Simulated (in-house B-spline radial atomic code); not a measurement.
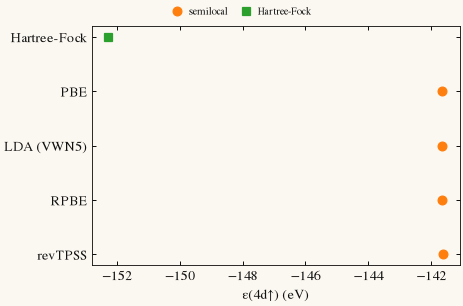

System: the Cd⁸⁺ ion, configuration [Kr] 4d4 (high spin). All runs are scalar-relativistic, spin-polarised and spherical, computed with an in-house B-spline radial code (spin-free X2C). Hartree-Fock is the average over the configuration. The plot shows the eigenvalue (eV) of the 4d up orbital by 5 methods.

> How much do the methods differ, and in which order?

The deepest is Hartree-Fock (−152.3) and the shallowest revTPSS (−141.6), a spread of 10.6 eV. In order (eV): Hartree-Fock (−152.3), PBE (−141.7), LDA (VWN5) (−141.6), RPBE (−141.6), revTPSS (−141.6). On the whole, exact exchange removes self-interaction and deepens occupied levels.

Time and hardware: 5 timed runs behind this needed 0.18 to 0.39 s of wall time each (median 0.24 s), on one thread (processor not recorded).
